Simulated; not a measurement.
# SrCl2 (Fm-3m): V_Sr, q = 0, part 2 of 2

Wanted: the geometry of V_Sr at charge 0 in SrCl2 (Fm-3m), and the states that it brings. We take a cell of 54 host atoms with 1 Sr taken out.

Plane-wave PAW DFT, PBEsol; relaxation and single points of a defect supercell.

So far: The structure; Relaxing the atoms, PBEsol.

## Step 2: Relaxing the atoms, PBEsol (continued)

Level of this step: plane-wave PAW DFT, PBEsol; relaxation of all atoms of a defect supercell.

Step by step:

```tsv
step	energy less that of the first step (eV)	largest force component (eV/Å)
1	0.0000	0.4116
2	-0.3397	0.0998
3	-0.3795	0.0286
4	-0.3833	0.0155
```

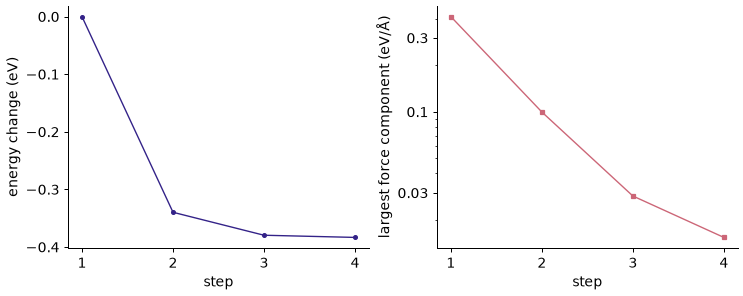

Energy and largest force along the relaxation.

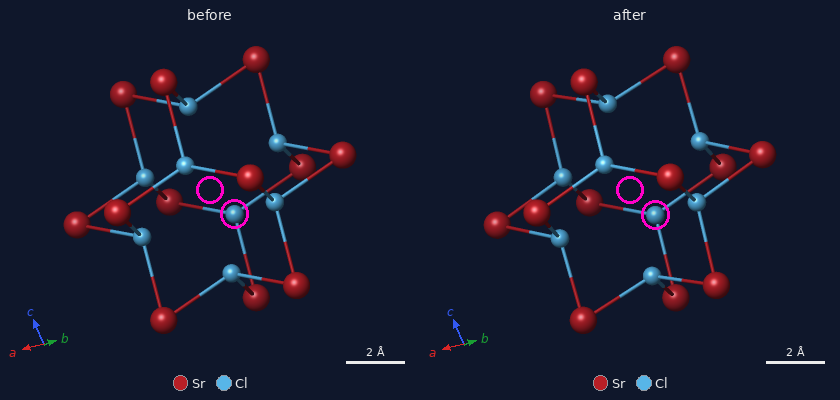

Before and after: the atoms that start within 5 Å of the centre. Cl5, which moves most, is ringed if it is among them. A ring with no atom in it marks the empty centre.

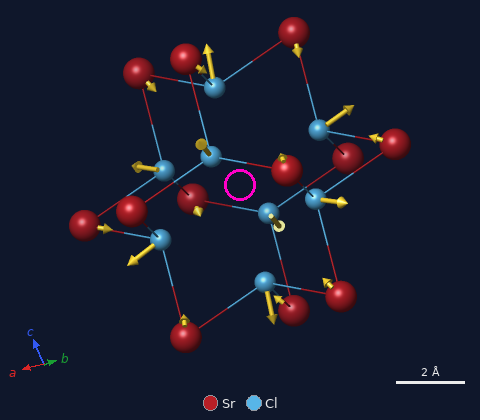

Displacements in the relaxation from the typed sites near the centre, exaggerated, the mean shift taken out; the longest in the cell stands for 0.10 Å. A ring marks the centre wherever it is empty.

The atoms that moved most (Å, from the sites as typed, ahead of the random displacement, the mean shift of all atoms taken out):

```tsv
atom	dx	dy	dz	length
Cl5	-0.058	-0.052	-0.054	0.095
Cl44	0.058	0.051	0.054	0.094
Cl36	-0.050	0.042	-0.050	0.082
Cl14	0.051	-0.040	0.049	0.082
Cl8	0.049	0.041	-0.045	0.079
Cl18	0.047	-0.044	-0.045	0.078
Cl32	-0.047	0.041	0.045	0.077
Cl42	-0.048	-0.042	0.041	0.076
```

The largest force component ends at 0.0155 eV/Å, within the tolerance of 0.02 eV/Å. The energy fell by 0.38 eV, counted from the randomly displaced start.

Neighbours of the ideal centre at the end:

```tsv
atom	distance (Å)
Cl8	3.066
Cl18	3.066
Cl36	3.068
Cl42	3.070
Cl32	3.071
Cl14	3.077
Cl5	3.082
Cl44	3.089
```

## Step 3: Single point

The relaxed structure is kept and the sampling changed to a 2×2×2 shifted mesh. This run also reports how far each state near the gap is spread, and the spin density at the nuclei.

The sampling is now a 2×2×2 shifted mesh.

The input, q0_M2.point/input.yaml:

```yaml
crystal:
  checkpoint: "../q0_M2.relax_smeared.run"
  host: checkpoint
basis:
  ecutwfc: 420
  xc_grid: 2
hamiltonian:
  xc: pbesol
kpoints:
  mp_grid: { grid: [2, 2, 2], shift: [0.5, 0.5, 0.5] }
magnetization:
  spin_polarized: true
  initial_magnetization: 2
  spin_locking: { lock_magnetization: hard }
scf:
  occupations: { method: fermi_dirac, width: 0.01 }
  max_iter: 100
output:
  forces: true
  eigenvalues: true
  charged_corrections:
    epsilon: 3.02
    static_epsilon: 7.8
    defect_position: [0.5, 0.333333, 0.666667]
  eigenstates: { localisation: true }
  populations: true
  efg: {}
  band_densities: [{ bands: [v1, v1] }, { bands: [c1, c1] }]
  write_density: true
  write_potential: true
  volumetric_format: npy
checkpoint:
  read: "../q0_M2.relax_smeared.run"
  write: "../q0_M2.point.run"
  compress: false
  write_wavefunctions: false
  write_every: 100000
```

Launch:

```bash
$ dft run input.yaml --threads 4 --pin off --max-ram 14131MiB --backend cpu --events-out ev --progress --plain --runs-dir out
```

Numbers of over 12 decimals in the logs are rounded to 6 here.

The program printed:

```text
[...]
crystal.checkpoint: the structure is that of <dir>, a `relax` run, at its step 4: its result, under pbesol at a charge of 0 e; 53 atoms read, 0 with a starting moment; crystal.structure_sha256 for this input is
Sr: output.efg is read without spin–orbit coupling, which moves field gradients at and beside such atoms by some per cent and up to a factor of two; PAW files take it under magnetization.noncollinear and magnetization.spin_orbit
[...]
Crystal: 53 atoms, lattice volume = 1483.219 Å³
Basis set: ecut = 420 eV, 29085 PW (Γ), exchange–correlation on 144×200×200 points (8 copies of the dense FFT grid, shifted against one another)
Bands: 265, of which v1, the nominal top of the filled ones, is band 211 counted from 1 (210 counted from 0)
Symmetry: 1 space group operations
[...]
k-points: 4 of 8 (time reversal used)
[...]
Stability of the state it starts from, as read at its close in the collinear treatment: not read negative (Ritz values of 1 − χ₀K, real part plus size of imaginary part, from 0.99 to 1.1, by its mixing steps under no symmetry); [...]
Starting moments: Σ|m| = 2 μB on 53 of 53 sites; this step starts from the density that it was given
[...]
iter 1 solved again at ethr=1.45e-5 eV; its pass at ethr=3.10e-3 eV (dr2=6.12e-2 eV) is discarded
SCF iter   1: F=—  HF=-97682.336549 eV  |F-HF|=—  |Δ(HF+E_count)|=         —  Δρ=1.31e-3 (↑1.24e-5 ↓1.31e-3)  dr2=6.10e-2  dr2_m=5.85e-3  M=2.000 μB ∫|m|=2.078 μB  β_m=0.30  ethr=1.45e-5  ⟨swp⟩=5.9  Hψ=18947  notcnv=0
[...]
spin=Collinear: Kerker preconditioning applied to the charge; magnetization (m = ρ↑ − ρ↓) channel mixes plain (no charge-response kernel on spin).
SCF iter   2: F=—  HF=-97682.333451 eV  |F-HF|=—  |Δ(HF+E_count)|=   3.10e-3  Δρ=3.30e-4 (↑8.37e-5 ↓3.30e-4)  dr2=4.81e-3  dr2_m=3.92e-4  M=2.000 μB ∫|m|=2.077 μB  β_m=0.33  ethr=1.44e-5  ⟨swp⟩=1.0  Hψ=2120  notcnv=0
[...]
SCF iter  17: F=-97682.333143 eV  HF=-97682.333143 eV  |F-HF|=4.66e-10  |Δ(HF+E_count)|=  4.51e-10  Δρ=1.46e-7 (↑1.01e-7 ↓1.46e-7)  dr2=3.13e-9  dr2_m=6.10e-11  M=2.000 μB ∫|m|=2.077 μB  ethr=1.05e-11  ⟨swp⟩=7.4  Hψ=11533  notcnv=0
SCF 1 converged in 17 iterations: F = -97682.333143 eV  dr2 = 3.13e-9
[...]
SCF converged after 17 iterations
[...]
Magnetization: 2.0000 μB (212.0000 up, 210.0000 down)
Absolute magnetization: 2.0767 μB (∫|ρ↑−ρ↓|, with the PAW one-centre terms)
[...]
Per-site moments (μB) at R_I (Å): [(0.00103175, 1.228114), (0.00827281, 1.229723), (0.031654, 1.230437), [... 50 left out ...]
Free energy (F): -97682.333143 eV
[...]
Internal energy: -97682.319655 eV  (E = F + TS)
E sigma→0 (E₀):  -97682.326399 eV
Entropy (-TS):   -0.013488 eV (-0.254 meV/atom)
Fermi energy:    2.940012 (↑ 5.727582, ↓ 2.932345) eV
[...]
--- Forces (eV/Å), atoms counted from 1 ---
  atom   1  Sr    -0.00118791     0.00133077    -0.00383463
  atom   2  Cl     0.00485365     0.00423418     0.00386385
  [... 2 atoms left out ...]
  atom   5  Cl     0.00377997     0.00106949     0.00721031
  [... 2 atoms left out ...]
  atom   8  Cl     0.00801983     0.00180036     0.00905983
  [... 1 atom left out ...]
  atom  10  Sr    -0.00871841     0.02082394     0.00268890
  [... 3 atoms left out ...]
  atom  14  Cl     0.01242320     0.00380817    -0.00619470
  [... 3 atoms left out ...]
  atom  18  Cl    -0.00676775    -0.00929937    -0.00389733
  [... 9 atoms left out ...]
  atom  28  Sr     0.00045061    -0.01402544     0.00947835
  [... 3 atoms left out ...]
  atom  32  Cl     0.00682389     0.00928117     0.00520905
  [... 3 atoms left out ...]
  atom  36  Cl    -0.00779807    -0.00567241     0.00407540
  [... 5 atoms left out ...]
  atom  42  Cl    -0.01148253    -0.00107123    -0.00620020
  [... 1 atom left out ...]
  atom  44  Cl    -0.00526040    -0.00086384    -0.00381474
  [... 9 atoms left out ...]
  max |Σ_I F_I| component: 1.47e-6 eV/Å
--- PAW observables at the nuclei: V_zz in 10²¹ V/m², potentials from the cell's mean, atoms counted from 1 ---
  [... 8 lines on atoms farther from the defect left out ...]
  atom   5  Cl V_zz =    +4.149898   η = 0.0125   by run symmetry: allowed
            electrostatic potential = -1774.637969 V   contact ρ = 24017.860669 e/Å³   contact ρ_s (e/Å³): all electrons +0.085015, valence +0.142646
  [... 4 lines on atoms farther from the defect left out ...]
  atom   8  Cl V_zz =    +4.314275   η = 0.0339   by run symmetry: allowed
[...]
atom  10  Sr V_zz =    +0.881700   η = 0.4868   by run symmetry: allowed
[...]
atom  14  Cl V_zz =    +4.209904   η = 0.0278   by run symmetry: allowed
[...]
atom  18  Cl V_zz =    +4.209398   η = 0.0084   by run symmetry: allowed
[...]
atom  28  Sr V_zz =    +0.714174   η = 0.3352   by run symmetry: allowed
[...]
atom  32  Cl V_zz =    +4.287161   η = 0.0173   by run symmetry: allowed
[...]
atom  36  Cl V_zz =    +4.124133   η = 0.0371   by run symmetry: allowed
[...]
atom  42  Cl V_zz =    +4.363717   η = 0.0373   by run symmetry: allowed
[...]
atom  44  Cl V_zz =    +4.272939   η = 0.0225   by run symmetry: allowed
[...]
--- Band table (eV; the first three rows and the last of 8) ---
[...]
[... further k-points left out ...]
--- Löwdin populations: 53 sites ---
  site symbol       q [e]    m [muB]
     0     Sr      8.3618    -0.0007
     1     Cl      7.7111     0.0089
  [... 2 atoms left out ...]
     4     Cl      7.6004     0.1618
  [... 2 atoms left out ...]
     7     Cl      7.5946     0.1687
  [... 1 atom left out ...]
     9     Sr      8.3600    -0.0009
  [... 3 atoms left out ...]
    13     Cl      7.5956     0.1674
  [... 3 atoms left out ...]
    17     Cl      7.5997     0.1627
  [... 9 atoms left out ...]
    27     Sr      8.3598    -0.0009
  [... 3 atoms left out ...]
    31     Cl      7.5983     0.1646
  [... 3 atoms left out ...]
    35     Cl      7.5973     0.1649
  [... 5 atoms left out ...]
    41     Cl      7.5936     0.1699
  [... 1 atom left out ...]
    43     Cl      7.5982     0.1651
  [... 9 atoms left out ...]
  spilling = 0.008461 (of n_electrons = 422.000000)
--- Band densities, each state counted as filled ---
  window                                       electrons  max residual (eV)  cut levels
  bands: [v1, v1]                    1.000000 + 1.000000             4.9e-8           0
  bands: [c1, c1]                    1.000000 + 1.000000             5.2e-5           0
```

It took 6.7 min on 4 threads of Arm Neoverse V2, shared host; peak memory 7.2 GiB.

Under PBEsol at a 2×2×2 shifted mesh the largest force component on this structure is 0.03 eV/Å.

From eigenstates.tsv, first k-point; energies on the run's zero. The participation number counts the atoms that a state is spread over, of 53; bands count from 0.

```tsv
spin	band	energy (eV)	occupation	participation	largest share on	share
down	204	2.735	1.00	16.2	Cl8	0.11
down	205	2.748	1.00	21.9	Cl14	0.09
down	206	2.812	1.00	18.9	Cl44	0.10
down	207	2.872	1.00	29.1	Cl8	0.06
down	208	2.888	0.99	9.1	Cl32	0.16
down	209	2.937	0.39	17.1	Cl32	0.09
down	210	2.953	0.11	15.2	Cl8	0.12
down	211	3.077	0.00	17.6	Cl32	0.09
down	212	8.576	0.00	51.9	Cl21	0.02
down	213	8.750	0.00	42.2	Sr4	0.05
down	214	8.759	0.00	36.1	Sr22	0.06
up	206	2.708	1.00	10.8	Cl18	0.17
up	207	2.746	1.00	22.6	Cl44	0.10
up	208	2.783	1.00	26.1	Cl32	0.08
up	209	2.792	1.00	18.7	Cl36	0.09
up	210	2.856	1.00	36.3	Cl42	0.04
up	211	2.909	1.00	27.8	Cl18	0.06
up	212	8.567	0.00	51.9	Cl21	0.02
up	213	8.746	0.00	42.7	Sr4	0.05
up	214	8.752	0.00	35.8	Sr22	0.06
up	215	8.755	0.00	36.7	Sr19	0.06
up	216	8.857	0.00	42.0	Sr1	0.04
```

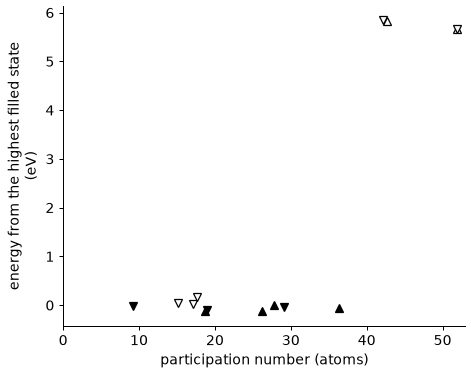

States next to the filling edge at the first k-point: energy against spread. Filled marks are occupied, open marks empty; triangles up and down are the spins.

Valence electrons by atom (Löwdin), nearest atoms first, with the excess over far atoms of the same element, which can also hold differences between inequivalent host sites (the log counts sites from 0):

```tsv
atom	distance from the centre (Å)	electrons	excess
Cl8	3.07	7.595	-0.106
Cl18	3.07	7.600	-0.101
Cl36	3.07	7.597	-0.104
Cl42	3.07	7.594	-0.107
Cl32	3.07	7.598	-0.103
Cl14	3.08	7.596	-0.105
Cl5	3.08	7.600	-0.101
Cl44	3.09	7.598	-0.103
```

The largest moments in the atoms' spheres: Cl42 0.15, Cl8 0.15, Cl14 0.15, Cl36 0.15, Cl44 0.15, Cl32 0.15 μB.

Isotropic hyperfine couplings from the contact spin densities (Fermi contact term with core polarisation, no dipolar part), the largest:

```tsv
atom	isotope	distance from the centre (Å)	contact spin density (e/Å³)	A (MHz)
Cl42	35Cl	3.07	0.0946	3.1
Cl8	35Cl	3.07	0.0932	3.0
Cl14	35Cl	3.08	0.0927	3.0
Cl36	35Cl	3.07	0.0913	3.0
Cl32	35Cl	3.07	0.0881	2.9
Cl18	35Cl	3.07	0.0870	2.8
Cl44	35Cl	3.09	0.0862	2.8
Cl5	35Cl	3.08	0.0850	2.8
Sr16	87Sr	4.88	-0.0644	0.9
Cl9	35Cl	5.73	0.0264	0.9
```

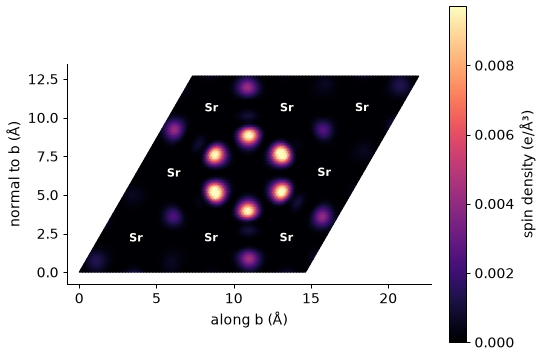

Spin density in the bc plane at fractional x = 0.500, through the centre, with atoms of Sr within 0.45 Å of it.

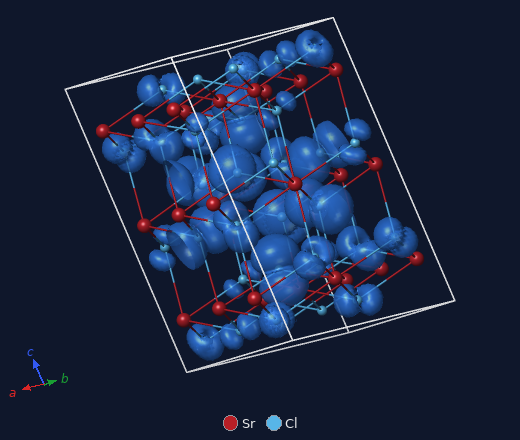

Surface of spin density = 0.0052 e/Å³, which holds about 70 % of the integral of its size.

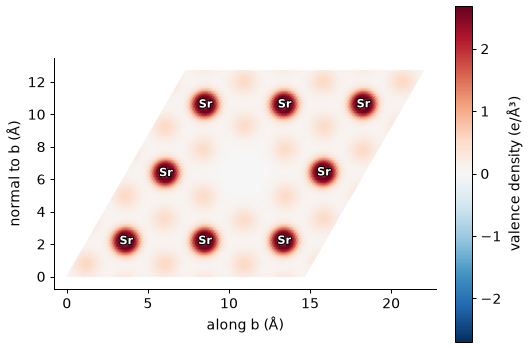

Valence density in the bc plane at fractional x = 0.500, through the centre, with atoms of Sr within 0.45 Å of it. It is the smooth field of the valence electrons, not physical close to the nuclei.

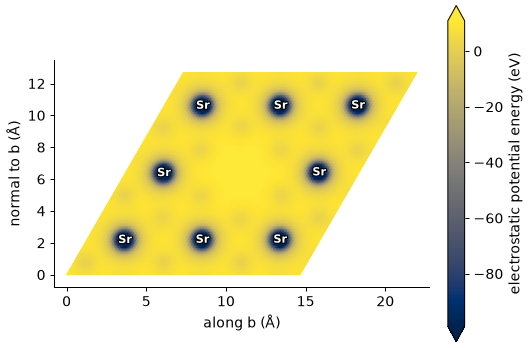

Electrostatic potential energy in the bc plane at fractional x = 0.500, through the centre, with atoms of Sr within 0.45 Å of it. With pseudopotentials it is smooth inside the atoms' cores, unlike the true potential.

From the caveats of place-levels on the PBEsol run of this state at a 2×2×2 shifted mesh, each cut to its opening words:

- charge 0 (2 μB): its moments are held at its close (magnetization.spin_locking), by a field of 0.008 eV a Bohr magneton, and its energy and levels are of the state that this [...]

## Step 4: What came out

```yaml
charge: 0
total_moment: 2.00 μB, locked in the input
energy_over_the_lowest_state_of_this_charge_uncorrected: 0.03 eV
energy_gained_in_the_first_finished_relaxation_of_this_state_as_set_up: 0.38 eV, from the randomly displaced start
largest_displacement_from_the_ideal_sites: 0.10 Å
atoms_nearest_to_the_centre: Cl 3.07, Cl 3.07, Cl 3.07, Cl 3.07, Cl 3.07, Cl 3.08, Cl 3.08, Cl 3.09 Å
states_at_the_filling_edge: filled in part
largest_moment_in_an_atom_s_sphere: 0.15 μB on Cl42; 7 others come within a tenth of that
```

In words: At charge 0 the cell relaxes by 0.38 eV from its start (a figure that depends in part on that start) in its first finished relaxation; after the last one (PBEsol) atoms stand up to 0.10 Å from the ideal sites. place-levels (PBEsol) holds charge 0 at 0 μB (lowest) and 2 μB (0.03 eV over the lowest), and puts (+1/0) at 0.00 eV (with band filling) and (0/−1) at 0.23 eV above the valence top, with a gap of 5.25 eV. Another run of this charge, with another spin or start, lies 0.03 eV lower under PBEsol at a 2×2×2 shifted mesh, a margin that sampling or further relaxation can turn. The energy fell by 0.383 eV from the randomly displaced start; against the sites as typed, Cl5 ends farthest off, by 0.10 Å, once the mean shift is taken out. Under PBEsol at a 2×2×2 shifted mesh, some levels at the filling edge are filled in part, under a smearing of 0.01 eV. Under PBEsol the spin or a carrier reads as spread out; as far as it is, those hyperfine couplings shrink as the cell grows and aren't those of a centre alone. Fixed occupations did not converge here, and a width of 0.01 eV did. What this leaves open: PBEsol makes the gap too small and tends to spread out bound carriers.

[Logs are printed without paths, hosts, clocks, repeated set-up lines and the standing remarks that a program may print on its own settings, such as how far it seeks lower states.]

[Hosts, paths, dates, database ids (printed as entryN), source tags and the programs' standing remarks are cut or masked in the printed files.]

[A defect's name tells the site on which it was built; relaxed atoms can leave that site.]

[For some hosts the program warned that the k-mesh of the response run may be too coarse for force constants and the static dielectric constant; such warnings are not shown here.]
